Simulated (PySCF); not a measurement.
# From one method to the next for BiP, part 2 of 2

PySCF 2.14.0; each run moves one setting of the base script, with the edits that it forces. Earlier steps stand in the parts before.

## (5) Pbesol (RKS)

Edit 3 changes functional: none (Hartree–Fock) → pbesol; SCF type: RHF → RKS; step after the SCF: mp2 → analyze.

File input.py:

```python
from pyscf import gto, dft

mol = gto.M(
    atom='Bi 0 0 0; P 0 0 2.272',
    basis='crenbl',
    ecp={'Bi': 'crenbl', 'P': 'crenbl'},
    charge=0,
    spin=0,
    verbose=4,
)
mf = dft.RKS(mol, xc='pbesol')
mf.kernel()
mf.mulliken_pop()
mf.dip_moment()
print('orbital energies (hartree):', mf.mo_energy[..., max(0, mol.nelec[1]-3):mol.nelec[0]+3].round(4))
```

Run with:

```bash
> python input.py
```

Output:

```text
[... 20 set-up lines left out, the same as in an earlier log ...]
******** <class 'pyscf.dft.rks.RKS'> ********
method = RKS
[... 12 set-up lines left out, the same as in an earlier log ...]
XC library pyscf.dft.libxc version 7.0.0
    S. Lehtola, C. Steigemann, M. J.T. Oliveira, and M. A.L. Marques.,  SoftwareX 7, 1–5 (2018)
XC functionals = pbesol
    J. P. Perdew, A. Ruzsinszky, G. I. Csonka, O. A. Vydrov, G. E. Scuseria, L. A. Constantin, X. Zhou, and K. Burke.,  Phys. Rev. Lett. 100, 136406 (2008)
    J. P. Perdew, A. Ruzsinszky, G. I. Csonka, O. A. Vydrov, G. E. Scuseria, L. A. Constantin, X. Zhou, and K. Burke.,  Phys. Rev. Lett. 100, 136406 (2008)
radial grids:
    Treutler-Ahlrichs [JCP 102, 346 (1995); DOI:10.1063/1.469408] (M4) radial grids
[... 1 set-up line left out, the same as in an earlier log ...]
becke partition: Becke, JCP 88, 2547 (1988); DOI:10.1063/1.454033
pruning grids: <function nwchem_prune>
grids dens level: 3
symmetrized grids: False
atomic radii adjust function: <function treutler_atomic_radii_adjust>
small_rho_cutoff = 0
[... 2 set-up lines left out, the same as in an earlier log ...]
tot grids = 42624
init E= -64.5888707318302
  HOMO = -0.634868866197663  LUMO = -0.481946887983659  gap/eV = 4.16122
cycle= 1 E= -76.7724669515835  delta_E= -12.2  |g|= 2.54  |ddm|= 4.35
  HOMO = -0.0276754056045978  LUMO = 0.0647601117494608  gap/eV = 2.51530
cycle= 2 E= -73.1330538550995  delta_E= 3.64  |g|= 3.57  |ddm|= 12.3
  HOMO = -0.135664805981819  LUMO = -0.0479143848175221  gap/eV = 2.38781
cycle= 3 E= -78.2302530863168  delta_E= -5.1  |g|= 0.942  |ddm|= 10.7
  HOMO = -0.290099097063672  LUMO = -0.0998170506796741  gap/eV = 5.17784
cycle= 4 E= -77.6719346149717  delta_E= 0.558  |g|= 1.33  |ddm|= 3.05
  HOMO = -0.223462493154116  LUMO = -0.111333393433337  gap/eV = 3.05119
cycle= 5 E= -78.6460902897776  delta_E= -0.974  |g|= 0.227  |ddm|=  1.8
  HOMO = -0.220582955693276  LUMO = -0.117842261346653  gap/eV = 2.79572
cycle= 6 E= -78.6689833224345  delta_E= -0.0229  |g|= 0.077  |ddm|= 0.261
  HOMO = -0.219221198161534  LUMO = -0.115836739637663  gap/eV = 2.81323
cycle= 7 E= -78.6708575139477  delta_E= -0.00187  |g|= 0.0418  |ddm|= 0.0684
  HOMO = -0.218757135348637  LUMO = -0.115712272343263  gap/eV = 2.80399
cycle= 8 E= -78.6709022949331  delta_E= -4.48e-05  |g|= 0.0381  |ddm|= 0.0139
  HOMO = -0.218763743377925  LUMO = -0.115957194472424  gap/eV = 2.79751
cycle= 9 E= -78.6714523921888  delta_E= -0.00055  |g|= 0.016  |ddm|= 0.026
  HOMO = -0.218143557854515  LUMO = -0.115578261170477  gap/eV = 2.79094
cycle= 10 E= -78.6715694839513  delta_E= -0.000117  |g|= 0.00114  |ddm|= 0.017
  HOMO = -0.218129560785046  LUMO = -0.115567996895472  gap/eV = 2.79084
cycle= 11 E= -78.6715700945188  delta_E= -6.11e-07  |g|= 0.000141  |ddm|= 0.00149
  HOMO = -0.218125507858469  LUMO = -0.115566508352147  gap/eV = 2.79077
cycle= 12 E= -78.6715701036461  delta_E= -9.13e-09  |g|= 1.77e-05  |ddm|= 0.000168
  HOMO = -0.218126072600753  LUMO = -0.115566831444563  gap/eV = 2.79078
cycle= 13 E= -78.6715701037851  delta_E= -1.39e-10  |g|= 7.36e-08  |ddm|= 1.88e-05
  HOMO = -0.218126085339432  LUMO = -0.115566846950245  gap/eV = 2.79078
Extra cycle  E= -78.6715701037853  delta_E= -1.14e-13  |g|= 1.14e-07  |ddm|= 2.87e-07
converged SCF energy = -78.6715701037853
 ** Mulliken pop  **
pop of  0 Bi 6s          -0.62460
pop of  0 Bi 7s           1.40916
pop of  0 Bi 8s           1.22064
pop of  0 Bi 6px         -0.03377
pop of  0 Bi 6py         -0.03377
pop of  0 Bi 6pz         -0.05453
pop of  0 Bi 7px          0.44527
pop of  0 Bi 7py          0.44527
pop of  0 Bi 7pz          0.70432
pop of  0 Bi 8px          0.52978
pop of  0 Bi 8py          0.52978
pop of  0 Bi 8pz          0.40918
pop of  0 Bi 5dxy         1.11630
pop of  0 Bi 5dyz         1.11741
pop of  0 Bi 5dz^2        1.11677
pop of  0 Bi 5dxz         1.11741
pop of  0 Bi 5dx2-y2      1.11630
pop of  0 Bi 6dxy         0.79570
pop of  0 Bi 6dyz         0.79176
pop of  0 Bi 6dz^2        0.79003
pop of  0 Bi 6dxz         0.79176
pop of  0 Bi 6dx2-y2      0.79571
pop of  0 Bi 7dxy         0.08793
pop of  0 Bi 7dyz         0.11065
pop of  0 Bi 7dz^2        0.12531
pop of  0 Bi 7dxz         0.11065
pop of  0 Bi 7dx2-y2      0.08793
pop of  0 Bi 8dxy         0.00007
pop of  0 Bi 8dyz         0.03054
pop of  0 Bi 8dz^2       -0.00040
pop of  0 Bi 8dxz         0.03054
pop of  0 Bi 8dx2-y2      0.00007
pop of  1 P 3s           -0.00002
pop of  1 P 4s           -0.20524
pop of  1 P 5s            1.26764
pop of  1 P 6s            0.84352
pop of  1 P 3px          -0.00041
pop of  1 P 3py          -0.00041
pop of  1 P 3pz          -0.00055
pop of  1 P 4px          -0.00498
pop of  1 P 4py          -0.00498
pop of  1 P 4pz          -0.00635
pop of  1 P 5px           0.45299
pop of  1 P 5py           0.45299
pop of  1 P 5pz           0.60047
pop of  1 P 6px           0.56076
pop of  1 P 6py           0.56076
pop of  1 P 6pz           0.40466
 ** Mulliken atomic charges  **
charge of    0Bi =     -0.07914
charge of    1P =      0.07914
Dipole moment(X, Y, Z, Debye): -0.00000,  0.00000, -2.86669
orbital energies (hartree): [-0.2217 -0.2181 -0.2181 -0.1156 -0.1156 -0.0041]
```

Run time: 2.7 s. Hardware: 1 thread, shared host.

This run: E(SCF) = -78.671570 Eh, 13 cycles, μ = 2.87 D.

## (6) SCF alone

Edit 4 changes step after the SCF: mp2 → none.

File input.py:

```python
from pyscf import gto, scf

mol = gto.M(
    atom='Bi 0 0 0; P 0 0 2.272',
    basis='crenbl',
    ecp={'Bi': 'crenbl', 'P': 'crenbl'},
    charge=0,
    spin=0,
    verbose=4,
)
mf = scf.RHF(mol)
mf.kernel()
mf.dip_moment()
print('orbital energies (hartree):', mf.mo_energy[..., max(0, mol.nelec[1]-3):mol.nelec[0]+3].round(4))
```

Run with:

```bash
> python input.py
```

Output:

```text
[... 36 set-up lines left out, the same as in an earlier log ...]
init E= -62.2781119007512
  HOMO = -0.614635358943147  LUMO = -0.413632834005209  gap/eV = 5.46956
cycle= 1 E= -75.8084172564225  delta_E= -13.5  |g|=  1.8  |ddm|= 3.92
  HOMO = -0.221219249487877  LUMO = 0.0510844520984029  gap/eV = 7.40976
cycle= 2 E= -75.7443508966788  delta_E= 0.0641  |g|= 1.62  |ddm|=  4.7
  HOMO = -0.235763728415095  LUMO = 0.00367823214765236  gap/eV = 6.51555
cycle= 3 E= -76.7087077992809  delta_E= -0.964  |g|= 0.298  |ddm|= 2.75
  HOMO = -0.315092187746304  LUMO = -0.0134891939572476  gap/eV = 8.20704
cycle= 4 E= -76.7447264592127  delta_E= -0.036  |g|= 0.108  |ddm|= 0.508
  HOMO = -0.319347195157787  LUMO = -0.00148042059650373  gap/eV = 8.64960
cycle= 5 E= -76.7494991220722  delta_E= -0.00477  |g|= 0.0174  |ddm|= 0.161
  HOMO = -0.316325870396692  LUMO = -0.000769219347983415  gap/eV = 8.58673
cycle= 6 E= -76.7497093438932  delta_E= -0.00021  |g|= 0.00374  |ddm|= 0.0481
  HOMO = -0.316590617200713  LUMO = -0.000900117256147178  gap/eV = 8.59038
cycle= 7 E= -76.7497294687345  delta_E= -2.01e-05  |g|= 0.00221  |ddm|= 0.0148
  HOMO = -0.316612778178164  LUMO = -0.000866689045490122  gap/eV = 8.59189
cycle= 8 E= -76.749735323469  delta_E= -5.85e-06  |g|= 0.000499  |ddm|= 0.0117
  HOMO = -0.316566030568194  LUMO = -0.000854496661768839  gap/eV = 8.59095
cycle= 9 E= -76.7497355878435  delta_E= -2.64e-07  |g|= 5.18e-05  |ddm|= 0.00291
  HOMO = -0.316570414143657  LUMO = -0.00086436598248321  gap/eV = 8.59080
cycle= 10 E= -76.749735589505  delta_E= -1.66e-09  |g|= 5.86e-06  |ddm|= 0.000261
  HOMO = -0.316568450518268  LUMO = -0.000863775381091449  gap/eV = 8.59076
cycle= 11 E= -76.7497355895231  delta_E= -1.81e-11  |g|= 9.43e-07  |ddm|= 1.37e-05
  HOMO = -0.316568469599467  LUMO = -0.000863738535275082  gap/eV = 8.59076
Extra cycle  E= -76.7497355895238  delta_E= -6.54e-13  |g|= 4.21e-07  |ddm|= 2.9e-06
converged SCF energy = -76.7497355895238
Dipole moment(X, Y, Z, Debye): -0.00000,  0.00000, -2.55206
orbital energies (hartree): [-0.3522 -0.3166 -0.3166 -0.0009 -0.0009  0.1259]
```

Wall time 0.88 s (1 thread, shared host).

This run: E(SCF) = -76.749736 Eh (no change), 11 cycles, μ = 2.55 D.

## (7) Population analysis

Edit 5 changes step after the SCF: mp2 → analyze.

File input.py:

```python
from pyscf import gto, scf

mol = gto.M(
    atom='Bi 0 0 0; P 0 0 2.272',
    basis='crenbl',
    ecp={'Bi': 'crenbl', 'P': 'crenbl'},
    charge=0,
    spin=0,
    verbose=4,
)
mf = scf.RHF(mol)
mf.kernel()
mf.mulliken_pop()
mf.dip_moment()
print('orbital energies (hartree):', mf.mo_energy[..., max(0, mol.nelec[1]-3):mol.nelec[0]+3].round(4))
```

Run with:

```bash
> python input.py
```

Output:

```text
[... 36 set-up lines left out, the same as in an earlier log ...]
init E= -62.2781119007512
  HOMO = -0.614635358943147  LUMO = -0.413632834005209  gap/eV = 5.46956
cycle= 1 E= -75.8084172564225  delta_E= -13.5  |g|=  1.8  |ddm|= 3.92
  HOMO = -0.221219249487877  LUMO = 0.0510844520984029  gap/eV = 7.40976
cycle= 2 E= -75.7443508966788  delta_E= 0.0641  |g|= 1.62  |ddm|=  4.7
  HOMO = -0.235763728415095  LUMO = 0.00367823214765236  gap/eV = 6.51555
cycle= 3 E= -76.7087077992809  delta_E= -0.964  |g|= 0.298  |ddm|= 2.75
  HOMO = -0.315092187746304  LUMO = -0.0134891939572476  gap/eV = 8.20704
cycle= 4 E= -76.7447264592127  delta_E= -0.036  |g|= 0.108  |ddm|= 0.508
  HOMO = -0.319347195157787  LUMO = -0.00148042059650373  gap/eV = 8.64960
cycle= 5 E= -76.7494991220722  delta_E= -0.00477  |g|= 0.0174  |ddm|= 0.161
  HOMO = -0.316325870396692  LUMO = -0.000769219347983415  gap/eV = 8.58673
cycle= 6 E= -76.7497093438932  delta_E= -0.00021  |g|= 0.00374  |ddm|= 0.0481
  HOMO = -0.316590617200713  LUMO = -0.000900117256147178  gap/eV = 8.59038
cycle= 7 E= -76.7497294687345  delta_E= -2.01e-05  |g|= 0.00221  |ddm|= 0.0148
  HOMO = -0.316612778178164  LUMO = -0.000866689045490122  gap/eV = 8.59189
cycle= 8 E= -76.749735323469  delta_E= -5.85e-06  |g|= 0.000499  |ddm|= 0.0117
  HOMO = -0.316566030568194  LUMO = -0.000854496661768839  gap/eV = 8.59095
cycle= 9 E= -76.7497355878435  delta_E= -2.64e-07  |g|= 5.18e-05  |ddm|= 0.00291
  HOMO = -0.316570414143657  LUMO = -0.00086436598248321  gap/eV = 8.59080
cycle= 10 E= -76.749735589505  delta_E= -1.66e-09  |g|= 5.86e-06  |ddm|= 0.000261
  HOMO = -0.316568450518268  LUMO = -0.000863775381091449  gap/eV = 8.59076
cycle= 11 E= -76.7497355895231  delta_E= -1.81e-11  |g|= 9.43e-07  |ddm|= 1.37e-05
  HOMO = -0.316568469599467  LUMO = -0.000863738535275082  gap/eV = 8.59076
Extra cycle  E= -76.7497355895238  delta_E= -6.54e-13  |g|= 4.21e-07  |ddm|= 2.9e-06
converged SCF energy = -76.7497355895238
 ** Mulliken pop  **
pop of  0 Bi 6s          -0.60778
pop of  0 Bi 7s           1.37782
pop of  0 Bi 8s           1.17274
pop of  0 Bi 6px         -0.03289
pop of  0 Bi 6py         -0.03289
pop of  0 Bi 6pz         -0.05888
pop of  0 Bi 7px          0.46917
pop of  0 Bi 7py          0.46917
pop of  0 Bi 7pz          0.83019
pop of  0 Bi 8px          0.50905
pop of  0 Bi 8py          0.50905
pop of  0 Bi 8pz          0.38737
pop of  0 Bi 5dxy         1.08100
pop of  0 Bi 5dyz         1.08034
pop of  0 Bi 5dz^2        1.07607
pop of  0 Bi 5dxz         1.08034
pop of  0 Bi 5dx2-y2      1.08100
pop of  0 Bi 6dxy         0.80975
pop of  0 Bi 6dyz         0.80403
pop of  0 Bi 6dz^2        0.80274
pop of  0 Bi 6dxz         0.80403
pop of  0 Bi 6dx2-y2      0.80975
pop of  0 Bi 7dxy         0.10856
pop of  0 Bi 7dyz         0.14073
pop of  0 Bi 7dz^2        0.15449
pop of  0 Bi 7dxz         0.14073
pop of  0 Bi 7dx2-y2      0.10856
pop of  0 Bi 8dxy         0.00069
pop of  0 Bi 8dyz         0.04347
pop of  0 Bi 8dz^2       -0.00287
pop of  0 Bi 8dxz         0.04347
pop of  0 Bi 8dx2-y2      0.00069
pop of  1 P 3s           -0.00004
pop of  1 P 4s           -0.19724
pop of  1 P 5s            1.22683
pop of  1 P 6s            0.82660
pop of  1 P 3px          -0.00039
pop of  1 P 3py          -0.00039
pop of  1 P 3pz          -0.00057
pop of  1 P 4px          -0.00434
pop of  1 P 4py          -0.00434
pop of  1 P 4pz          -0.00589
pop of  1 P 5px           0.41936
pop of  1 P 5py           0.41936
pop of  1 P 5pz           0.59670
pop of  1 P 6px           0.57148
pop of  1 P 6py           0.57148
pop of  1 P 6pz           0.42172
 ** Mulliken atomic charges  **
charge of    0Bi =     -0.15970
charge of    1P =      0.15970
Dipole moment(X, Y, Z, Debye): -0.00000,  0.00000, -2.55206
orbital energies (hartree): [-0.3522 -0.3166 -0.3166 -0.0009 -0.0009  0.1259]
```

Run time: 0.84 s. Hardware: 1 thread, shared host.

Outcome: E(SCF) = -76.749736 Eh (no change), 11 cycles, μ = 2.55 D.

## (8) Mn15l (RKS)

Edit 6 changes functional: none (Hartree–Fock) → mn15l; SCF type: RHF → RKS; step after the SCF: mp2 → analyze.

File input.py:

```python
from pyscf import gto, dft

mol = gto.M(
    atom='Bi 0 0 0; P 0 0 2.272',
    basis='crenbl',
    ecp={'Bi': 'crenbl', 'P': 'crenbl'},
    charge=0,
    spin=0,
    verbose=4,
)
mf = dft.RKS(mol, xc='mn15l')
mf.kernel()
mf.mulliken_pop()
mf.dip_moment()
print('orbital energies (hartree):', mf.mo_energy[..., max(0, mol.nelec[1]-3):mol.nelec[0]+3].round(4))
```

Run with:

```bash
> python input.py
```

Output:

```text
[... 36 set-up lines left out, the same as in an earlier log ...]
XC functionals = mn15l
    H. S. Yu, X. He, and D. G. Truhlar.,  J. Chem. Theory Comput. 12, 1280-1293 (2016)
    H. S. Yu, X. He, and D. G. Truhlar.,  J. Chem. Theory Comput. 12, 1280-1293 (2016)
[... 12 set-up lines left out, the same as in an earlier log ...]
init E= -63.4597413490111
  HOMO = -0.646160614006062  LUMO = -0.479708012896645  gap/eV = 4.52941
cycle= 1 E= -75.8600228896497  delta_E= -12.4  |g|= 2.36  |ddm|= 4.36
  HOMO = -0.025638546560541  LUMO = 0.0753406187737956  gap/eV = 2.74778
cycle= 2 E= -73.9340200612322  delta_E= 1.93  |g|= 3.16  |ddm|= 10.4
  HOMO = -0.15123247644841  LUMO = -0.0489408917294142  gap/eV = 2.78350
cycle= 3 E= -77.4995110425932  delta_E= -3.57  |g|= 0.519  |ddm|= 8.12
  HOMO = -0.278299617963207  LUMO = -0.11387725258117  gap/eV = 4.47416
cycle= 4 E= -77.088413960745  delta_E= 0.411  |g|= 0.976  |ddm|=  1.9
  HOMO = -0.223396345875691  LUMO = -0.111241238062957  gap/eV = 3.05190
cycle= 5 E= -77.5957009799382  delta_E= -0.507  |g|= 0.0745  |ddm|= 1.32
  HOMO = -0.219946052419603  LUMO = -0.110984491358776  gap/eV = 2.96500
cycle= 6 E= -77.5968329362664  delta_E= -0.00113  |g|= 0.0354  |ddm|= 0.175
  HOMO = -0.220576685653471  LUMO = -0.111746867776352  gap/eV = 2.96141
cycle= 7 E= -77.5974076597558  delta_E= -0.000575  |g|= 0.00857  |ddm|= 0.0618
  HOMO = -0.22113174518777  LUMO = -0.112152153866745  gap/eV = 2.96549
cycle= 8 E= -77.5974436848778  delta_E= -3.6e-05  |g|= 0.0007  |ddm|= 0.0116
  HOMO = -0.221223088259967  LUMO = -0.112266218278399  gap/eV = 2.96487
cycle= 9 E= -77.5974438833668  delta_E= -1.98e-07  |g|= 0.000192  |ddm|= 0.00141
  HOMO = -0.221213514235438  LUMO = -0.112255607233125  gap/eV = 2.96490
cycle= 10 E= -77.5974438992949  delta_E= -1.59e-08  |g|= 5.68e-05  |ddm|= 0.000228
  HOMO = -0.221215508731305  LUMO = -0.112256701234317  gap/eV = 2.96492
cycle= 11 E= -77.597443900735  delta_E= -1.44e-09  |g|= 1.34e-05  |ddm|= 4.78e-05
  HOMO = -0.221215466343066  LUMO = -0.112256571781498  gap/eV = 2.96492
cycle= 12 E= -77.597443900821  delta_E= -8.59e-11  |g|= 9.5e-07  |ddm|= 1.58e-05
  HOMO = -0.221215607986676  LUMO = -0.112256641716524  gap/eV = 2.96492
Extra cycle  E= -77.5974439008106  delta_E= 1.04e-11  |g|= 4.89e-06  |ddm|= 6.37e-06
converged SCF energy = -77.5974439008106
 ** Mulliken pop  **
pop of  0 Bi 6s          -0.67945
pop of  0 Bi 7s           1.61289
pop of  0 Bi 8s           1.02685
pop of  0 Bi 6px         -0.03153
pop of  0 Bi 6py         -0.03153
pop of  0 Bi 6pz         -0.05217
pop of  0 Bi 7px          0.44075
pop of  0 Bi 7py          0.44075
pop of  0 Bi 7pz          0.71273
pop of  0 Bi 8px          0.53932
pop of  0 Bi 8py          0.53932
pop of  0 Bi 8pz          0.41384
pop of  0 Bi 5dxy         1.07845
pop of  0 Bi 5dyz         1.07858
pop of  0 Bi 5dz^2        1.07824
pop of  0 Bi 5dxz         1.07858
pop of  0 Bi 5dx2-y2      1.07845
pop of  0 Bi 6dxy         0.82471
pop of  0 Bi 6dyz         0.82136
pop of  0 Bi 6dz^2        0.81862
pop of  0 Bi 6dxz         0.82136
pop of  0 Bi 6dx2-y2      0.82471
pop of  0 Bi 7dxy         0.09628
pop of  0 Bi 7dyz         0.11790
pop of  0 Bi 7dz^2        0.13812
pop of  0 Bi 7dxz         0.11790
pop of  0 Bi 7dx2-y2      0.09628
pop of  0 Bi 8dxy         0.00056
pop of  0 Bi 8dyz         0.02869
pop of  0 Bi 8dz^2        0.00190
pop of  0 Bi 8dxz         0.02869
pop of  0 Bi 8dx2-y2      0.00056
pop of  1 P 3s           -0.00002
pop of  1 P 4s           -0.20583
pop of  1 P 5s            1.27932
pop of  1 P 6s            0.83710
pop of  1 P 3px          -0.00040
pop of  1 P 3py          -0.00040
pop of  1 P 3pz          -0.00056
pop of  1 P 4px          -0.00500
pop of  1 P 4py          -0.00500
pop of  1 P 4pz          -0.00633
pop of  1 P 5px           0.45068
pop of  1 P 5py           0.45068
pop of  1 P 5pz           0.60462
pop of  1 P 6px           0.55963
pop of  1 P 6py           0.55963
pop of  1 P 6pz           0.42011
 ** Mulliken atomic charges  **
charge of    0Bi =     -0.06176
charge of    1P =      0.06176
Dipole moment(X, Y, Z, Debye):  0.00000,  0.00000, -2.82262
orbital energies (hartree): [-0.2315 -0.2212 -0.2212 -0.1123 -0.1123  0.0079]
```

Wall time 3.6 s (1 thread, shared host).

Outcome: E(SCF) = -77.597444 Eh, 12 cycles, μ = 2.82 D.

## (9) All runs together

This closing draws on all 2 parts.

```csv
run,E(SCF) (hartree),from base (eV),cycles,gap (eV),SCF dipole (D),after the SCF
base,-76.749736,0,11,8.59,2.55,MP2 correlation -8.195 eV
gradient,-76.749736,0.0000,11,8.59,2.55,n/a
geometry optimisation,-76.749736,0.0000,11,8.59,n/a,"bond 2.304 Å, -0.013 eV"
pbesol (RKS),-78.671570,not comparable,13,2.79,2.87,n/a
SCF alone,-76.749736,0.0000,11,8.59,2.55,n/a
population analysis,-76.749736,0.0000,11,8.59,2.55,n/a
mn15l (RKS),-77.597444,not comparable,12,2.96,2.82,n/a
```

SCF columns refer to the geometry typed in the script.

Wall time on 1 thread, shared host, start-up included: base 1 s; gradient 1.6 s; geometry optimisation 3.8 s; pbesol (RKS) 2.7 s; SCF alone 0.88 s; population analysis 0.84 s; mn15l (RKS) 3.6 s.

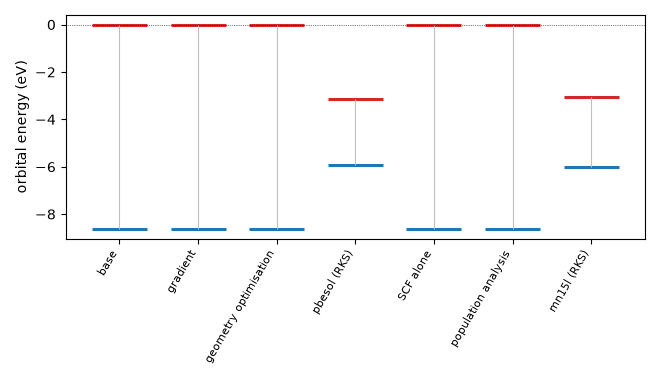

Highest filled (blue) and lowest empty (red) level of each run.

In words: Total energies of different functionals can't be compared with each other; differences within one functional can. The dearest run is “geometry optimisation”, at 3.8 s against 1 s.
